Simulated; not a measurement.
# Energy of LiNbO2 along a shift of atoms along one path

System: LiNbO2 (8 atoms in the cell).
Method: DFT PBE, scalar-relativistic, plane waves, PAW, PAW set soft_1, no spin polarisation.

The 6 runs differ only in the geometry, by a shift of atoms along one path in a fixed cell. The shift s is measured from run 4: Nb4 moves along the Cartesian direction (0.00, 1.00, 0.00), and Nb3, O5, O6, O7 and O8 with it in fixed proportion. The structure derives from an entry of the Crystallography Open Database.

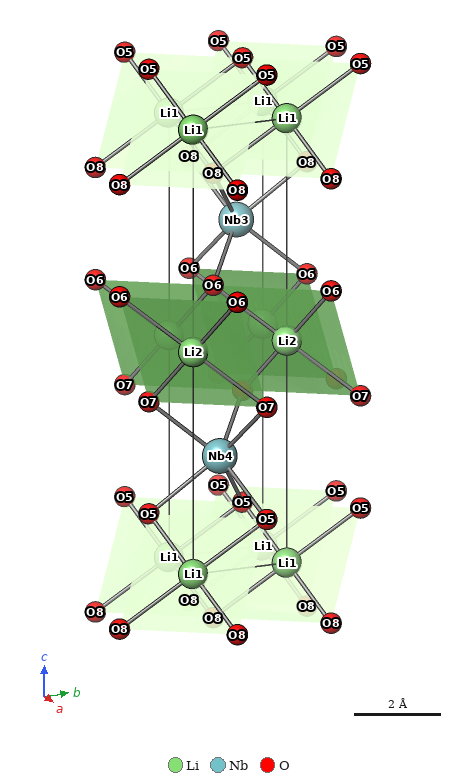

Figure 1. The structure of run 4 (polyhedral view of the cell of the calculation, seen slightly off an axis; polyhedra are completed across the faces of the cell; atoms are numbered from 1 in the order of the input). An atom can appear more than once, as a periodic image.

## Input of run 4
```yaml
crystal:
  lattice:
    - [2.9202095567, 0.0, 0.0]
    - [-1.4601047784, 2.5289756605, 0.0]
    - [0.0, 0.0, 10.5300815277]
  atoms:
    - { symbol: Li, position: [0.0, 0.0, 0.0] }
    - { symbol: Li, position: [0.0, 0.0, 0.5] }
    - { symbol: Nb, position: [0.1963568622, 0.6666666667, 0.75] }
    - { symbol: Nb, position: [0.8036431378, 0.3333333333, 0.25] }
    - { symbol: O, position: [0.4613039358, 0.6666666667, 0.1237808033] }
    - { symbol: O, position: [0.5386960642, 0.3333333333, 0.6237808033] }
    - { symbol: O, position: [0.4613039358, 0.6666666667, 0.3762191967] }
    - { symbol: O, position: [0.5386960642, 0.3333333333, 0.8762191967] }
basis:
  ecutwfc: 520.0
kpoints:
  mp_grid: { grid: [12, 12, 4] }
hamiltonian:
  xc: pbe
  pseudopotentials: { kind: paw, paw: { folder: soft_1 } }
scf:
  occupations: { method: gaussian, width: 0.05 }
output:
  forces: true
  stress: true
  eigenvalues: true
```

Command:
```bash
dft run input.yaml --threads 2 --pin off --max-ram 4096MiB --backend cpu --events-out ev --progress --plain --runs-dir out
```

Run 5 differs from it as follows:
```diff
-    - { symbol: Nb, position: [0.1963568622, 0.6666666667, 0.75] }
-    - { symbol: Nb, position: [0.8036431378, 0.3333333333, 0.25] }
-    - { symbol: O, position: [0.4613039358, 0.6666666667, 0.1237808033] }
-    - { symbol: O, position: [0.5386960642, 0.3333333333, 0.6237808033] }
-    - { symbol: O, position: [0.4613039358, 0.6666666667, 0.3762191967] }
-    - { symbol: O, position: [0.5386960642, 0.3333333333, 0.8762191967] }
+    - { symbol: Nb, position: [0.1700023183, 0.6139575789, 0.75] }
+    - { symbol: Nb, position: [0.8299976817, 0.3860424211, 0.25] }
+    - { symbol: O, position: [0.4859257327, 0.7159102605, 0.1237808033] }
+    - { symbol: O, position: [0.5140742673, 0.2840897395, 0.6237808033] }
+    - { symbol: O, position: [0.4859257327, 0.7159102605, 0.3762191967] }
+    - { symbol: O, position: [0.5140742673, 0.2840897395, 0.8762191967] }
```

## Results, with one run withheld

```csv
run,shift s of Nb4 (Å),"free energy per atom, from the lowest run given (meV)",pressure (GPa),gap on the mesh (eV),force along the path (eV/Å)
1,−0.4000,27.82,3.54,1.37,1.311
2,−0.2667,10.40,2.50,1.41,0.796
3,−0.1333,1.10,2.12,1.46,0.317
4,0.0000,0.00,2.32,1.49,−0.192
5,0.1333,?,?,?,?
6,0.4000,47.38,5.52,1.47,−1.558
```

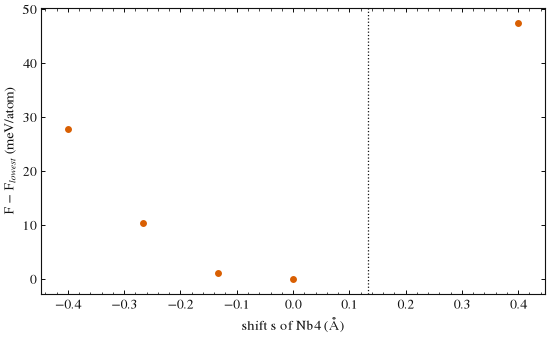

Figure 2. Free energy per atom of the runs given; the dotted line marks run 5.

What should run 5 give?

A cubic polynomial in the coordinate, fitted to the 5 runs given, misses them by at most 0.01 meV per atom. With x = s + 0.0800, it reads F = −0.33785 − 14.403 x + 232.81 x² + 8.9589 x³ (meV per atom). At run 5 it gives 7.27 meV per atom, and the run itself gives 7.65. The slope of the fit gives a force −dF/ds of −0.689 eV/Å along the path (summed over the atoms that move), and the printed forces give −0.726 eV/Å. The fit has its minimum at s = −0.0491 Å. The gap on the mesh lies between 1.37 eV (run 1) and 1.50 eV (run 5); run 5 has 1.50 eV. These are gaps of this functional on this mesh, which can miss the band edges; they aren't the measured gap.

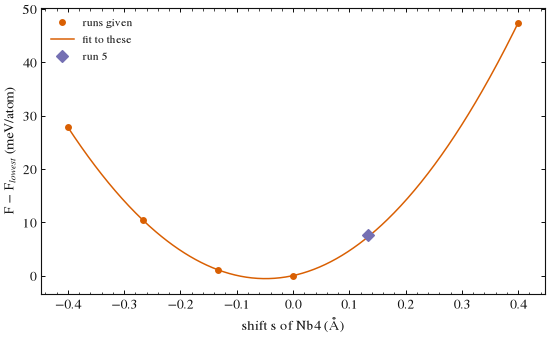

Figure 3. The fit and the withheld run.

## Output, shortened to warnings, some set-up lines, iterations and results (run 5)
```
Basis set: ecut = 520 eV, 2163 PW (Γ), exchange–correlation on 48×48×160 points (8 copies of the dense FFT grid, shifted against one another)
Symmetry: 4 space group operations
k-points: 222 of 576
Initial density: superposition of atomic densities (chi_scale 0.1, normalization cell, long waves kept (reshape's long-wave potential 0.14 eV rms))
[...]
SCF iter   1: F=—  HF=-11792.678291 eV  |F-HF|=—  |Δ(HF+E_count)|=         —  Δρ=5.42e-2  dr2=1.70e0  ethr=3.10e-3  ⟨swp⟩=6.5  Hψ=35520  notcnv=0
SCF iter   2: F=—  HF=-11792.637025 eV  |F-HF|=—  |Δ(HF+E_count)|=   4.13e-2  Δρ=3.10e-2  dr2=6.29e-1  ethr=3.04e-3  ⟨swp⟩=2.0  Hψ=10844  notcnv=0  defer=574
SCF iter   3: F=—  HF=-11792.658250 eV  |F-HF|=—  |Δ(HF+E_count)|=   2.12e-2  Δρ=4.44e-3  dr2=1.19e-2  ethr=1.12e-3  ⟨swp⟩=2.1  Hψ=11595  notcnv=0  defer=610
SCF iter   4: F=—  HF=-11792.664118 eV  |F-HF|=—  |Δ(HF+E_count)|=   5.87e-3  Δρ=1.36e-3  dr2=1.83e-3  ethr=2.12e-5  ⟨swp⟩=2.6  Hψ=14677  notcnv=0  defer=387
SCF iter   5: F=—  HF=-11792.665183 eV  |F-HF|=—  |Δ(HF+E_count)|=   1.06e-3  Δρ=3.62e-4  dr2=1.43e-4  ethr=3.27e-6  ⟨swp⟩=2.0  Hψ=10154  notcnv=0  defer=166
SCF iter   6: F=—  HF=-11792.665255 eV  |F-HF|=—  |Δ(HF+E_count)|=   7.27e-5  Δρ=7.31e-5  dr2=4.52e-6  ethr=2.56e-7  ⟨swp⟩=2.0  Hψ=10247  notcnv=0  defer=166
SCF iter   7: F=—  HF=-11792.665224 eV  |F-HF|=—  |Δ(HF+E_count)|=   3.11e-5  Δρ=1.42e-5  dr2=1.47e-7  ethr=8.07e-9  ⟨swp⟩=2.0  Hψ=10813  notcnv=0  defer=166
SCF iter   8: F=-11792.665225 eV  HF=-11792.665225 eV  |F-HF|=4.13e-9  |Δ(HF+E_count)|=   1.74e-7  Δρ=3.47e-6  dr2=8.74e-9  ethr=1.79e-10  ⟨swp⟩=6.9  Hψ=28282  notcnv=0
SCF 1 converged in 8 iterations: F = -11792.665225 eV  dr2 = 8.74e-9
SCF converged after 8 iterations
Free energy (F): -11792.665225 eV
Harris-Foulkes:  -11792.665225 eV  (|F-HF|=4.13e-9)
Internal energy: -11792.665225 eV  (E = F + TS)
E sigma→0 (E₀):  -11792.665225 eV
Fermi energy:    13.944730 eV
--- Per-component energies (eV) ---
  E_band       = -344.237076
  E_kinetic    = 1461.533040
  E_local      = -3226.530329  (includes V_loc(G=0)·N_el)
  E_nonlocal   = 356.446404
  E_hartree    = 1150.957969
  E_xc         = -640.376754
  E_vxc        = -796.155467  (∫ρ·V_xc dr)
  E_paw        = -6862.010359  (= ΣΔE_a)
  E_vpaw       = -441.447490  (= ΣTr[D̂ρ^β])
  E_aug_tail   = 0.001019  (compensation charges beyond the density's cutoff)
  E_ewald      = -4032.686215
  E_smearing   = -0.000000  (= −TS)
  E_closure    = -0.000000  (closes the sum)
  Σ components = -11792.665225   (vs F -11792.665225, Δ=0.00e0)
--- Forces (eV/Å), atoms counted from 1 ---
  atom   1  Li    -0.00000000    -0.00000000    -0.00000000
  atom   2  Li    -0.00000000    -0.00000000     0.00000000
  atom   3  Nb     0.50694608     0.14063424     0.00000000
  atom   4  Nb    -0.50694608    -0.14063424     0.00000000
  atom   5  O     -0.18431758    -0.11911536     0.44337788
  atom   6  O      0.18431758     0.11911536     0.44337788
  atom   7  O     -0.18431758    -0.11911536    -0.44337788
  atom   8  O      0.18431758     0.11911536    -0.44337788
  max |Σ_I F_I| component: 0.00e0 eV/Å
--- Stress (GPa, compression-positive) ---
        2.003868      -0.915323       0.000000
       -0.915330       2.160517       0.000000
        0.000000       0.000000       4.950528
  P = ⅓ Tr σ = 3.0383 GPa (30.383 kbar)
```

Run times: 6 timed runs behind this (PBE single point; inputs of 8 atoms) needed 39 to 41 s of wall time each (median 40 s), on 2 threads of Arm Neoverse N1. The hosts were shared, and the program was a development build.
